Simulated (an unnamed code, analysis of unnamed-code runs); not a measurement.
# Zn_i (4-fold void) in Li2ZnCl4 (Fd-3m), charge 0

Aim: the structure, spin and electronic states of Zn_i (4-fold void) in Li2ZnCl4 (Fd-3m) with charge 0. The model is a cell of 56 host atoms with 1 Zn put in.

Main program and level: unnamed code; plane-wave PAW DFT, PBEsol; relaxation and single points of a defect supercell.

### 1. Starting point

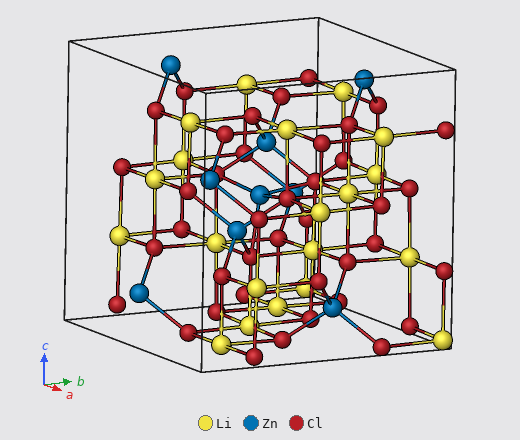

The starting structure, seen slightly off an axis (lithium yellow, zinc blue, chlorine red). Some periodic images of atoms are drawn too.

The cell holds 57 atoms: 16 Li, 9 Zn and 32 Cl. Its edges and angles: a = 10.232 Å, b = 10.232 Å, c = 10.232 Å, α = 90.0°, β = 90.0°, γ = 90.0°. It derives from Li2ZnCl4 (space group Fd-3m). Nearest the centre at fractional (0.125, 0.409, 0.341): Zn57 at 0.00 Å, Zn21 at 2.27 Å, Zn18 at 2.27 Å, Cl49 at 2.27 Å, Cl46 at 2.27 Å, Cl31 at 2.64 Å, Cl33 at 2.64 Å, Cl41 at 2.96 Å.

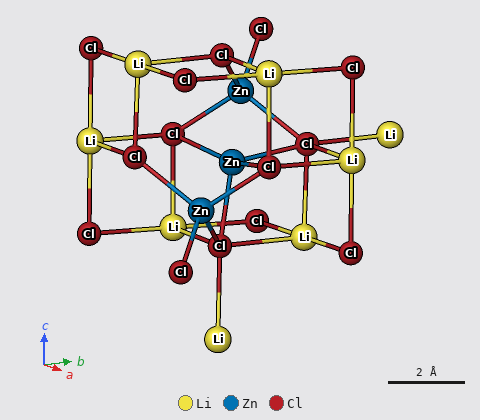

The atoms within 5 Å of the centre.

Known beforehand: the electronic dielectric constant, 3.24, and the static one, 8.04, from a response run on this crystal (DFPT, PBEsol) at that run's own cell.

The cell's shortest repeat is 10.2 Å.

### 2. Relaxation, PBEsol

Random displacements of about 0.05 Å break the site symmetry at the start, so that the relaxation can reach a distorted minimum if there is one. Forces are taken at the zone centre alone.

File q0.relax_smeared/input.yaml:

```yaml
crystal:
  lattice:
    - [10.23227833, 0.0, 0.0]
    - [0.0, 10.23227833, 0.0]
    - [0.0, 0.0, 10.23227833]
  atoms:
    - { symbol: Li, position: [0.375, 0.375, 0.625] }
    - { symbol: Li, position: [0.375, 0.875, 0.125] }
    - { symbol: Li, position: [0.875, 0.375, 0.125] }
    - { symbol: Li, position: [0.875, 0.875, 0.625] }
    - { symbol: Li, position: [0.375, 0.125, 0.875] }
    - { symbol: Li, position: [0.375, 0.625, 0.375] }
    - { symbol: Li, position: [0.875, 0.125, 0.375] }
    - { symbol: Li, position: [0.875, 0.625, 0.875] }
    - { symbol: Li, position: [0.125, 0.125, 0.625] }
    - { symbol: Li, position: [0.125, 0.625, 0.125] }
    - { symbol: Li, position: [0.625, 0.125, 0.125] }
    - { symbol: Li, position: [0.625, 0.625, 0.625] }
    - { symbol: Li, position: [0.125, 0.375, 0.875] }
    - { symbol: Li, position: [0.125, 0.875, 0.375] }
    - { symbol: Li, position: [0.625, 0.375, 0.375] }
    - { symbol: Li, position: [0.625, 0.875, 0.875] }
    - { symbol: Zn, position: [0.0, 0.0, 0.0] }
    - { symbol: Zn, position: [0.0, 0.5, 0.5] }
    - { symbol: Zn, position: [0.5, 0.0, 0.5] }
    - { symbol: Zn, position: [0.5, 0.5, 0.0] }
    - { symbol: Zn, position: [0.25, 0.25, 0.25] }
    - { symbol: Zn, position: [0.25, 0.75, 0.75] }
    - { symbol: Zn, position: [0.75, 0.25, 0.75] }
    - { symbol: Zn, position: [0.75, 0.75, 0.25] }
    - { symbol: Cl, position: [0.37837204, 0.12162796, 0.12162796] }
    - { symbol: Cl, position: [0.37837204, 0.62162796, 0.62162796] }
    - { symbol: Cl, position: [0.87837204, 0.12162796, 0.62162796] }
    - { symbol: Cl, position: [0.87837204, 0.62162796, 0.12162796] }
    - { symbol: Cl, position: [0.37162796, 0.37162796, 0.87162796] }
    - { symbol: Cl, position: [0.37162796, 0.87162796, 0.37162796] }
    - { symbol: Cl, position: [0.87162796, 0.37162796, 0.37162796] }
    - { symbol: Cl, position: [0.87162796, 0.87162796, 0.87162796] }
    - { symbol: Cl, position: [0.37837204, 0.37837204, 0.37837204] }
    - { symbol: Cl, position: [0.37837204, 0.87837204, 0.87837204] }
    - { symbol: Cl, position: [0.87837204, 0.37837204, 0.87837204] }
    - { symbol: Cl, position: [0.87837204, 0.87837204, 0.37837204] }
    - { symbol: Cl, position: [0.37162796, 0.12837204, 0.62837204] }
    - { symbol: Cl, position: [0.37162796, 0.62837204, 0.12837204] }
    - { symbol: Cl, position: [0.87162796, 0.12837204, 0.12837204] }
    - { symbol: Cl, position: [0.87162796, 0.62837204, 0.62837204] }
    - { symbol: Cl, position: [0.12837204, 0.37162796, 0.62837204] }
    - { symbol: Cl, position: [0.12837204, 0.87162796, 0.12837204] }
    - { symbol: Cl, position: [0.62837204, 0.37162796, 0.12837204] }
    - { symbol: Cl, position: [0.62837204, 0.87162796, 0.62837204] }
    - { symbol: Cl, position: [0.12837204, 0.12837204, 0.87162796] }
    - { symbol: Cl, position: [0.12837204, 0.62837204, 0.37162796] }
    - { symbol: Cl, position: [0.62837204, 0.12837204, 0.37162796] }
    - { symbol: Cl, position: [0.62837204, 0.62837204, 0.87162796] }
    - { symbol: Cl, position: [0.12162796, 0.37837204, 0.12162796] }
    - { symbol: Cl, position: [0.12162796, 0.87837204, 0.62162796] }
    - { symbol: Cl, position: [0.62162796, 0.37837204, 0.62162796] }
    - { symbol: Cl, position: [0.62162796, 0.87837204, 0.12162796] }
    - { symbol: Cl, position: [0.12162796, 0.12162796, 0.37837204] }
    - { symbol: Cl, position: [0.12162796, 0.62162796, 0.87837204] }
    - { symbol: Cl, position: [0.62162796, 0.12162796, 0.87837204] }
    - { symbol: Cl, position: [0.62162796, 0.62162796, 0.37837204] }
    - { symbol: Zn, position: [0.125, 0.408707, 0.341293] }
  host:
    repeats: [1, 1, 1]
    atoms:
      - { symbol: Li, position: [0.375, 0.375, 0.625] }
      - { symbol: Li, position: [0.375, 0.875, 0.125] }
      # ... 54 more atoms of the perfect host
basis:
  ecutwfc: 420
  xc_grid: 2
hamiltonian:
  xc: pbesol
  pseudopotentials: { kind: paw, paw: { folder: soft_1 }, xc_functional: pbe }
kpoints:
  mp_grid: { grid: [1, 1, 1] }
scf:
  occupations: { method: fermi_dirac, width: 0.01 }
  max_iter: 60
output:
  forces: true
  charged_corrections:
    epsilon: 3.24
    static_epsilon: 8.04
    defect_position: [0.125, 0.408707, 0.341293]
relax:
  f_tol: 0.01
  max_steps: 80
  random_displacement: { amplitude: 0.05, seed: 6556 }
checkpoint:
  write: "../q0.relax_smeared.run"
  compress: false
  write_wavefunctions: true
  write_every: 100000
```

Command:

```bash
dft run input.yaml --threads 4 --pin off --max-ram 7536MiB --backend cpu --events-out ev --progress --plain --runs-dir out
```

Numbers of over 12 decimals in the logs are rounded to 6 here.

The program printed:

```text
[... repeated set-up lines and file paths are left out, and long positions are rounded to six places ...]
Engine: dft, aarch64-unknown-linux-gnu
Pseudopotentials: kind: paw
Pseudopotential: Li, paw, valence charge 3, recommended cutoff 420 eV (normal), soft_1/Li.paw
Pseudopotential: Zn, paw, valence charge 12, recommended cutoff 420 eV (normal), soft_1/Zn.paw
Pseudopotential: Cl, paw, valence charge 7, recommended cutoff 420 eV (normal), soft_1/Cl.paw
Functional definition: PBEsol
  exchange = pbesol_x
  correlation = pbesol_c
Crystal: 57 atoms, lattice volume = 1071.315 Å³
Basis set: ecut = 420 eV, 20863 PW (Γ), exchange–correlation on 144×144×144 points (8 copies of the dense FFT grid, shifted against one another)
Bands: 247, of which v1, the nominal top of the filled ones, is band 190 counted from 1 (189 counted from 0)
Symmetry: 1 space group operations
k-points: 1
Non-local potential: Li, projectors of the file, l = 0: 3, l = 1: 2, l = 2: 1
Non-local potential: Zn, projectors of the file, l = 0: 2, l = 1: 2, l = 2: 3, l = 3: 1
Non-local potential: Cl, projectors of the file, l = 0: 2, l = 1: 2, l = 2: 1
PAW form: soft (Blöchl's): semilocal exchange-correlation on the pseudo side does not see the compensation charge
PAW frozen core: Zn, regenerated for the run's functional, and the local potential with it (the file was generated under x = pbe(κ = 0.804, μ = 0.219515), c = pbe(β = 0.066725))
PAW frozen core: Cl, regenerated for the run's functional, and the local potential with it (the file was generated under x = pbe(κ = 0.804, μ = 0.219515), c = pbe(β = 0.066725))
PAW one-centre angular grid: Li, 110 points (default); XC on 64 Gauss nodes
PAW one-centre angular grid: Zn, 590 points (default); XC on 64 Gauss nodes
PAW one-centre angular grid: Cl, 110 points (default); XC on 64 Gauss nodes
Initial density: superposition of atomic densities (chi_scale 0.1, normalization cell, long waves kept (reshape's long-wave potential 0.46 eV rms))
Initial wavefunctions: pseudopotential atomic-orbital guess
Functional: x = pbesol(κ = 0.804, μ = 0.123457), c = pbesol(β = 0.046)
SCF iter   1: F=—  HF=-66824.784177 eV  |F-HF|=—  |Δ(HF+E_count)|=         —  Δρ=8.82e-2  dr2=6.69e1  ethr=3.10e-3  ⟨swp⟩=8.0  Hψ=1353  notcnv=0  defer=37
preconditioner: auto → Resta (q_TF=auto, 2.295 Å⁻¹)  ε∞=3.4  [insulator: Δε(μ)=1.465 eV  Ē_g=13.636 eV  σ=0.010 eV  W_gap=1.00  n_scr=202 (ndim 8)  ℏωp=21.2 eV  f_vac=0.000  D(μ)=0.00/eV (n_scr^D=0)  ε∞_Penn≈3.4]
SCF iter   2: F=—  HF=-66804.481628 eV  |F-HF|=—  |Δ(HF+E_count)|=    2.03e1  Δρ=1.48e-2  dr2=3.05e0  ethr=3.10e-3  ⟨swp⟩=5.0  Hψ=728  notcnv=0  defer=49
SCF iter   3: F=—  HF=-66802.450562 eV  |F-HF|=—  |Δ(HF+E_count)|=    2.03e0  Δρ=1.10e-2  dr2=1.47e0  ethr=8.04e-4  ⟨swp⟩=3.0  Hψ=442  notcnv=0  defer=49
SCF iter   4: F=—  HF=-66802.354014 eV  |F-HF|=—  |Δ(HF+E_count)|=   9.65e-2  Δρ=6.32e-3  dr2=2.93e-1  ethr=3.86e-4  ⟨swp⟩=3.0  Hψ=443  notcnv=0  defer=49
SCF iter   5: F=—  HF=-66802.502437 eV  |F-HF|=—  |Δ(HF+E_count)|=   1.48e-1  Δρ=3.57e-3  dr2=1.47e-1  ethr=7.71e-5  ⟨swp⟩=4.0  Hψ=360  notcnv=0  defer=49
SCF iter   6: F=—  HF=-66802.470157 eV  |F-HF|=—  |Δ(HF+E_count)|=   3.23e-2  Δρ=1.47e-3  dr2=1.54e-2  ethr=3.87e-5  ⟨swp⟩=3.0  Hψ=441  notcnv=0  defer=49
SCF iter   7: F=—  HF=-66802.464676 eV  |F-HF|=—  |Δ(HF+E_count)|=   5.48e-3  Δρ=4.91e-4  dr2=2.18e-3  ethr=4.06e-6  ⟨swp⟩=3.0  Hψ=349  notcnv=0  defer=49
SCF iter   8: F=—  HF=-66802.467501 eV  |F-HF|=—  |Δ(HF+E_count)|=   2.82e-3  Δρ=1.86e-4  dr2=3.31e-4  ethr=5.72e-7  ⟨swp⟩=2.0  Hψ=348  notcnv=0  defer=49
SCF iter   9: F=—  HF=-66802.467941 eV  |F-HF|=—  |Δ(HF+E_count)|=   4.40e-4  Δρ=1.63e-4  dr2=1.54e-4  ethr=8.71e-8  ⟨swp⟩=2.0  Hψ=340  notcnv=0  defer=49
SCF iter  10: F=—  HF=-66802.467888 eV  |F-HF|=—  |Δ(HF+E_count)|=   5.30e-5  Δρ=1.93e-5  dr2=4.84e-6  ethr=4.06e-8  ⟨swp⟩=2.0  Hψ=340  notcnv=0  defer=49
SCF iter  11: F=-66802.467894 eV  HF=-66802.467894 eV  |F-HF|=3.70e-7  |Δ(HF+E_count)|=   6.20e-6  Δρ=1.02e-5  dr2=9.11e-7  ethr=6.58e-10  ⟨swp⟩=4.0  Hψ=788  notcnv=0
SCF 1 converged in 11 iterations: F = -66802.467894 eV  dr2 = 9.11e-7
  greatest PAW one-centre occupation: 1.000 electrons in one spin orbital (limit 2), on the Li atom at site 4 (counted from 0), in its partial waves of l = 0
relax step   1: F+E_penalty+E_count = -66802.46789442 eV  Δ(F+E_penalty+E_count) = +0.000e0 eV  max|allowed force component| = 2.774e0 eV/Å  Δτ_max = 0.0000 Å  (11 SCF iters, dr2 threshold 2.50e-6 eV, accepted)
[... the SCF cycles and remarks between the steps are left out from here to the last step ...]
relax step   2: F+E_penalty+E_count = -66803.73113971 eV  Δ(F+E_penalty+E_count) = -1.263e0 eV  max|allowed force component| = 1.464e0 eV/Å  Δτ_max = 0.1949 Å  (6 SCF iters, dr2 threshold 1.00e-4 eV, accepted)
relax step   3: F+E_penalty+E_count = -66804.16102625 eV  Δ(F+E_penalty+E_count) = -4.299e-1 eV  max|allowed force component| = 7.645e-1 eV/Å  Δτ_max = 0.2000 Å  (6 SCF iters, dr2 threshold 1.00e-4 eV, accepted)
relax step   4: F+E_penalty+E_count = -66804.39855773 eV  Δ(F+E_penalty+E_count) = -2.375e-1 eV  max|allowed force component| = 4.650e-1 eV/Å  Δτ_max = 0.2000 Å  (6 SCF iters, dr2 threshold 1.00e-4 eV, accepted)
relax step   5: F+E_penalty+E_count = -66804.57310272 eV  Δ(F+E_penalty+E_count) = -1.745e-1 eV  max|allowed force component| = 4.370e-1 eV/Å  Δτ_max = 0.1968 Å  (6 SCF iters, dr2 threshold 5.89e-5 eV, accepted)
relax step   6: F+E_penalty+E_count = -66804.76841042 eV  Δ(F+E_penalty+E_count) = -1.953e-1 eV  max|allowed force component| = 5.381e-1 eV/Å  Δτ_max = 0.2000 Å  (7 SCF iters, dr2 threshold 7.06e-5 eV, accepted)
relax step   7: F+E_penalty+E_count = -66804.75262720 eV  Δ(F+E_penalty+E_count) = +1.578e-2 eV  max|allowed force component| = 6.144e-1 eV/Å  Δτ_max = 0.2000 Å  (6 SCF iters, dr2 threshold 1.00e-4 eV, rejected (line search))
relax step   8: F+E_penalty+E_count = -66804.83995192 eV  Δ(F+E_penalty+E_count) = -7.154e-2 eV  max|allowed force component| = 1.006e-1 eV/Å  Δτ_max = 0.0967 Å  (9 SCF iters, accepted)
relax step   9: F+E_penalty+E_count = -66804.83727748 eV  Δ(F+E_penalty+E_count) = +2.674e-3 eV  max|allowed force component| = 1.333e-1 eV/Å  Δτ_max = 0.0803 Å  (8 SCF iters, dr2 threshold 6.33e-7 eV, rejected (line search))
relax step  10: F+E_penalty+E_count = -66804.84726417 eV  Δ(F+E_penalty+E_count) = -7.312e-3 eV  max|allowed force component| = 3.954e-2 eV/Å  Δτ_max = 0.0402 Å  (8 SCF iters, accepted)
relax step  11: F+E_penalty+E_count = -66804.84848776 eV  Δ(F+E_penalty+E_count) = -1.224e-3 eV  max|allowed force component| = 1.317e-2 eV/Å  Δτ_max = 0.0286 Å  (7 SCF iters, accepted)
SCF iter   1: F=—  HF=-66804.847825 eV  |F-HF|=—  |Δ(HF+E_count)|=         —  Δρ=4.01e-4  dr2=1.12e-3  ethr=3.57e-6  ⟨swp⟩=6.0  Hψ=691  notcnv=0  defer=48
SCF iter   2: F=—  HF=-66804.847534 eV  |F-HF|=—  |Δ(HF+E_count)|=   2.91e-4  Δρ=2.01e-4  dr2=2.36e-4  ethr=2.96e-7  ⟨swp⟩=2.0  Hψ=391  notcnv=0  defer=48
SCF iter   3: F=—  HF=-66804.847452 eV  |F-HF|=—  |Δ(HF+E_count)|=   8.19e-5  Δρ=2.41e-5  dr2=5.24e-6  ethr=6.21e-8  ⟨swp⟩=3.0  Hψ=342  notcnv=0  defer=48
SCF iter   4: F=—  HF=-66804.848630 eV  |F-HF|=—  |Δ(HF+E_count)|=   1.18e-3  Δρ=2.06e-5  dr2=2.63e-6  ethr=1.38e-9  ⟨swp⟩=2.0  Hψ=389  notcnv=0  defer=48
SCF iter   5: F=—  HF=-66804.848629 eV  |F-HF|=—  |Δ(HF+E_count)|=   9.82e-7  Δρ=5.81e-6  dr2=3.14e-7  ethr=6.92e-10  ⟨swp⟩=2.0  Hψ=341  notcnv=0  defer=48
SCF iter   6: F=-66804.848629 eV  HF=-66804.848629 eV  |F-HF|=1.36e-8  |Δ(HF+E_count)|=  6.55e-10  Δρ=1.57e-6  dr2=3.64e-8  ethr=2.63e-11  ⟨swp⟩=5.0  Hψ=786  notcnv=0
SCF 12 converged in 6 iterations: F = -66804.848629 eV  dr2 = 3.64e-8
relax step  12: F+E_penalty+E_count = -66804.84862865 eV  Δ(F+E_penalty+E_count) = -1.409e-4 eV  max|allowed force component| = 7.820e-3 eV/Å  Δτ_max = 0.0094 Å  (6 SCF iters, accepted)
NSCF: frozen V_eff on 1 k-points
the band table was solved once a step of the walk had ended and its energy, with any forces and stress, was formed, with the checks that follow a solve (1214 applications of the Hamiltonian). They found nothing against the state; [...]
SCF converged after 6 iterations
Free energy (F): -66804.848629 eV
Harris-Foulkes:  -66804.848629 eV  (|F-HF|=1.36e-8)
Internal energy: -66804.848629 eV  (E = F + TS)
E sigma→0 (E₀):  -66804.848629 eV
Fermi energy:    5.648378 eV
--- Per-component energies (eV) ---
  E_band       = -2047.210537
  E_kinetic    = 6492.585438
  E_local      = -30525.455559  (includes V_loc(G=0)·N_el)
  E_nonlocal   = 8113.087564
  E_hartree    = 11202.191385
  E_xc         = -4252.690443
  E_vxc        = -4368.935754  (∫ρ·V_xc dr)
  E_paw        = -37648.641298  (= ΣΔE_a)
  E_vpaw       = -4162.880174  (= ΣTr[D̂ρ^β])
  E_aug_tail   = 0.005254  (compensation charges beyond the density's cutoff)
  E_ewald      = -20195.617002
  E_core_change = 9.686033  (= ΣΔE_core)
  E_smearing   = -0.000000  (= −TS)
  E_closure    = 0.000000  (closes the sum)
  Σ components = -66804.848629   (vs F -66804.848629, Δ=0.00e0)
--- Forces (eV/Å), atoms counted from 1 ---
  atom   1  Li    -0.00052730     0.00069237     0.00033792
  atom   2  Li    -0.00135851    -0.00193354     0.00035790
  [... 7 atoms left out ...]
  atom  10  Li     0.00022298     0.00111181     0.00023532
  [... 7 atoms left out ...]
  atom  18  Zn    -0.00781803     0.00305268     0.00716626
  [... 2 atoms left out ...]
  atom  21  Zn    -0.00168435    -0.00032813     0.00100618
  [... 9 atoms left out ...]
  atom  31  Cl    -0.00168912    -0.00102203    -0.00240155
  [... 1 atom left out ...]
  atom  33  Cl     0.00090532    -0.00101749    -0.00041580
  [... 7 atoms left out ...]
  atom  41  Cl     0.00246549    -0.00143254     0.00261737
  [... 4 atoms left out ...]
  atom  46  Cl     0.00238889     0.00197067    -0.00274362
  [... 2 atoms left out ...]
  atom  49  Cl     0.00013630    -0.00187106    -0.00352594
  [... 3 atoms left out ...]
  atom  53  Cl     0.00095923     0.00116896    -0.00114358
  [... 3 atoms left out ...]
  atom  57  Zn     0.00642900    -0.00387477    -0.00523900
  max |Σ_I F_I| component: 8.62e-5 eV/Å
--- Band table (eV) ---
  k-point 0: bands = ["-40.5644", "-40.5029", "-40.4486", "-40.4481", [... 239 left out ...] "12.0498", "12.1157", "12.1215", "12.1356"]
--- Relaxed structure (12 steps of the walk, 10 accepted, 0 SCFs on fresh bases) ---
  F+E_penalty+E_count = -66804.84862865 eV   max|allowed force component| = 7.820e-3 eV/Å
  atoms:
    - { symbol: Li, position: [0.365371, 0.372278, 0.637831] }
    - { symbol: Li, position: [0.381567, 0.872365, 0.118056] }
    [... 7 atoms left out ...]
    - { symbol: Li, position: [0.134551, 0.662461, 0.100921] }
    [... 7 atoms left out ...]
    - { symbol: Zn, position: [-0.017386, 0.468397, 0.516789] }
    [... 2 atoms left out ...]
    - { symbol: Zn, position: [0.254433, 0.222390, 0.245224] }
    [... 9 atoms left out ...]
    - { symbol: Cl, position: [0.837097, 0.349858, 0.368709] }
    [... 1 atom left out ...]
    - { symbol: Cl, position: [0.364566, 0.373804, 0.373704] }
    [... 7 atoms left out ...]
    - { symbol: Cl, position: [0.130656, 0.349912, 0.662071] }
    [... 4 atoms left out ...]
    - { symbol: Cl, position: [0.173432, 0.681308, 0.325950] }
    [... 2 atoms left out ...]
    - { symbol: Cl, position: [0.125875, 0.373680, 0.134806] }
    [... 3 atoms left out ...]
    - { symbol: Cl, position: [0.115223, 0.126344, 0.384195] }
    [... 3 atoms left out ...]
    - { symbol: Zn, position: [0.137970, 0.464535, 0.360734] }
```

The job ended after 72 s (4 threads of Arm Neoverse V1, shared host; peak memory 1.1 GiB).

Relaxation path:

```tsv
step	energy less that of the first step (eV)	largest force component (eV/Å)
1	0.0000	2.7745
2	-1.2632	1.4643
3	-1.6931	0.7645
4	-1.9307	0.4650
5	-2.1052	0.4370
6	-2.3005	0.5381
7	-2.2847	0.6144
8	-2.3721	0.1006
9	-2.3694	0.1333
10	-2.3794	0.0395
11	-2.3806	0.0132
12	-2.3807	0.0078
```

Relaxation steps 7, 9 were tried and not accepted.

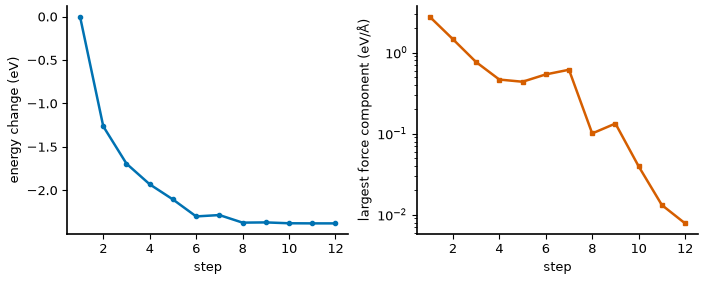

Energy and largest force along the relaxation.

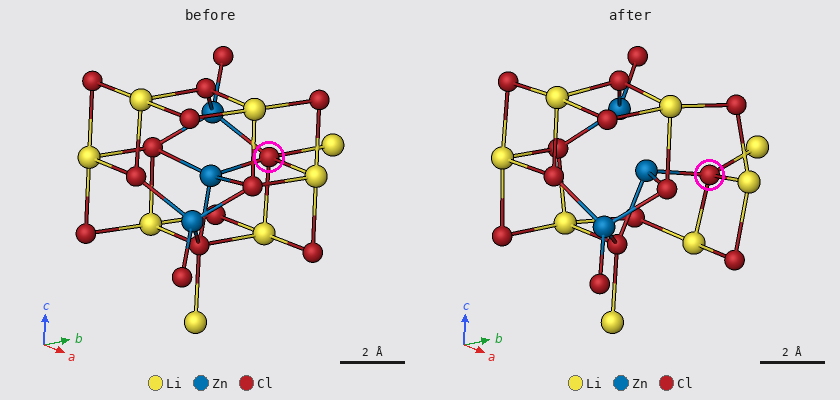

Before and after: the atoms that start within 5 Å of the centre. Cl46, which moves most, is ringed if it is among them.

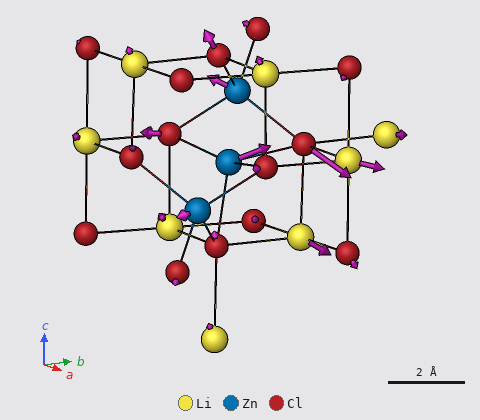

Displacements in the relaxation from the typed sites near the centre, exaggerated, the mean shift taken out; the longest in the cell stands for 0.85 Å.

The atoms that moved most (Å, from the sites as typed, ahead of the random displacement, the mean shift of all atoms taken out):

```tsv
atom	dx	dy	dz	length
Cl46	0.458	0.543	-0.464	0.848
Zn57	0.129	0.573	0.203	0.621
Li10	0.094	0.385	-0.243	0.465
Li6	0.236	0.383	-0.098	0.460
Cl31	-0.357	-0.221	-0.026	0.421
Cl41	0.020	-0.220	0.349	0.413
Zn18	-0.181	-0.322	0.176	0.409
Zn21	0.042	-0.281	-0.045	0.287
```

The largest force component ends at 0.0078 eV/Å, within the tolerance of 0.01 eV/Å. The energy fell by 2.38 eV, counted from the randomly displaced start.

Neighbours of Zn57 at the end:

```tsv
atom	distance (Å)
Zn18	2.253
Cl46	2.276
Cl49	2.495
Cl33	2.501
Zn21	2.993
Cl31	3.296
Cl41	3.300
Li10	3.342
Li6	3.346
```

[end of part 1 of 2]

[Logs are printed without paths, hosts, clocks, repeated set-up lines and the standing remarks that a program may print on its own settings, such as how far it seeks lower states.]

[Hosts, paths, dates, database ids (printed as entryN), source tags and the programs' standing remarks are cut or masked in the printed files.]

[A defect's name tells the site on which it was built; relaxed atoms can leave that site.]

[For some hosts the program warned that the k-mesh of the response run may be too coarse for force constants and the static dielectric constant; such warnings are not shown here.]
